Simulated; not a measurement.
Ga2N2O: geometry relaxation (part 1 of 4)

- system: Ga2N2O (slab, 5 atoms in the cell)
- method: DFT PBEsol, scalar-relativistic, plane waves, PAW, PAW set soft_1, spin-polarised

The structure derives from a Materials Project entry. The input holds or restrains some coordinates. Forces given for the steps count only the free coordinates.

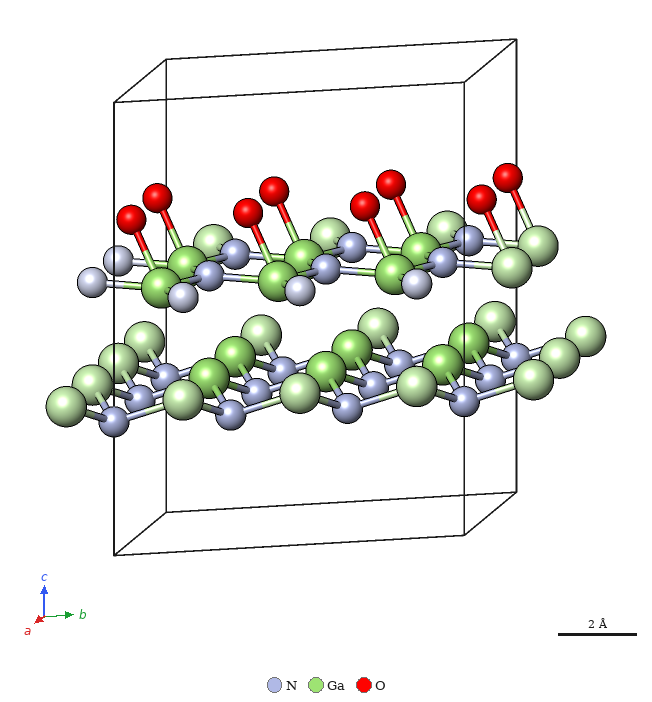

The input geometry (ball-and-stick view of the 2 × 3 repeat of the cell, with the vacuum cut short, seen slightly off an axis; neighbours outside the cell are drawn fainter). An atom can appear more than once, as a periodic image.

## The input
```yaml
crystal:
  lattice:
    - [3.1808233636, 0.0, 0.0]
    - [-1.5904116818, 2.7546738378, 0.0]
    - [0.0, 0.0, 18.8528331523]
  atoms:
    - { symbol: "N", position: [0.0, 0.0, 0.2121697024] }
    - { symbol: Ga, position: [0.3333333333, 0.6666666667, 0.2466092397] }
    - { symbol: "N", position: [0.3333333333, 0.6666666667, 0.3900121055] }
    - { symbol: Ga, position: [0.6666666667, 0.3333333333, 0.3862210618] }
    - { symbol: O, position: [0.3333333333, 1.0, 0.4746549008], spin: 2.0 }
basis:
  ecutwfc: 420
kpoints:
  mp_grid: { grid: [9, 9, 1] }
hamiltonian:
  xc: pbesol
  pseudopotentials: { kind: paw, paw: { folder: soft_1 } }
scf:
  occupations: { method: gaussian, width: 0.05 }
output:
  forces: true
  eigenvalues: true
  populations: true
magnetization:
  spin_polarized: true
relax:
  adjacent_minimum: "off"
  f_tol: 0.025
  max_steps: 16
  constraints: [{ sites: [0, 1, 2, 3] }, { sites: [4], fix: xy }]
efield:
  axis: 3
  dipole_correction: true
  ramp_width: 0.04
```

Machine: 1 thread of Intel Xeon (Granite Rapids), 32 GiB of memory available, shared host.

Launched with:
```bash
dft run input.yaml --threads 1 --pin off --max-ram 3072MiB --backend cpu --events-out ev --progress --plain --runs-dir out
```

## Output
```
Warning: [file] the record states the generating functional pbe (its physics header spells it `PBE`), which answers neither for hamiltonian.xc's functional nor for the pbesol family's — results may be inconsistent (PPs are generated against a specific XC)
Warning: [file] the record states the generating functional pbe (its physics header spells it `PBE`), which answers neither for hamiltonian.xc's functional nor for the pbesol family's — results may be inconsistent (PPs are generated against a specific XC)
Warning: [file] the record states the generating functional pbe (its physics header spells it `PBE`), which answers neither for hamiltonian.xc's functional nor for the pbesol family's — results may be inconsistent (PPs are generated against a specific XC)
Engine: dft, x86_64-unknown-linux-gnu
Pseudopotentials: kind: paw
Pseudopotential: N, paw, valence charge 5, recommended cutoff 420 eV (normal), [file]
Pseudopotential: Ga, paw, valence charge 13, recommended cutoff 420 eV (normal), [file]
Pseudopotential: O, paw, valence charge 6, recommended cutoff 420 eV (normal), [file]
Functional definition: PBEsol
  exchange = pbesol_x
  correlation = pbesol_c
Crystal: 5 atoms, lattice volume = 165.191 Å³
Basis set: ecut = 420 eV, 3231 PW (Γ), exchange–correlation on 48×48×256 points (8 copies of the dense FFT grid, shifted against one another)
Bands: 27, of which v1, the nominal top of the filled ones, is band 21 counted from 1 (20 counted from 0)
Symmetry: 1 space group operations
k-points: 41 of 81 (time reversal used)
Non-local potential: N, projectors of the file, l = 0: 2, l = 1: 2, l = 2: 1
Non-local potential: Ga, projectors of the file, l = 0: 2, l = 1: 2, l = 2: 3, l = 3: 1
Non-local potential: O, projectors of the file, l = 0: 2, l = 1: 2, l = 2: 1
PAW form: soft (Blöchl's): semilocal exchange-correlation on the pseudo side does not see the compensation charge
PAW frozen core: N, regenerated for the run's functional, and the local potential with it (the file was generated under x = pbe(κ = 0.804, μ = 0.2195149727645171), c = pbe(β = 0.06672455060314922))
PAW frozen core: Ga, regenerated for the run's functional, and the local potential with it (the file was generated under x = pbe(κ = 0.804, μ = 0.2195149727645171), c = pbe(β = 0.06672455060314922))
PAW frozen core: O, regenerated for the run's functional, and the local potential with it (the file was generated under x = pbe(κ = 0.804, μ = 0.2195149727645171), c = pbe(β = 0.06672455060314922))
PAW one-centre angular grid: N, 110 points (default); XC on 64 Gauss nodes
PAW one-centre angular grid: Ga, 590 points (default); XC on 64 Gauss nodes
PAW one-centre angular grid: O, 110 points (default); XC on 64 Gauss nodes
Initial density: superposition of atomic densities (neutral atoms: chi_scale 0, normalization atom)
Starting moments: Σ|m| = 2 μB on 1 of 5 sites
Initial wavefunctions: pseudopotential atomic-orbital guess
Functional: x = pbesol(κ = 0.804, μ = 0.12345679012345678), c = pbesol(β = 0.046)
```

The PBEsol relaxation behind this (5 atoms in its input) needed 3.4 min (wall time) on one thread of Intel Xeon 6975P-C (Granite Rapids). The machine was shared with other jobs. The program was a development build.
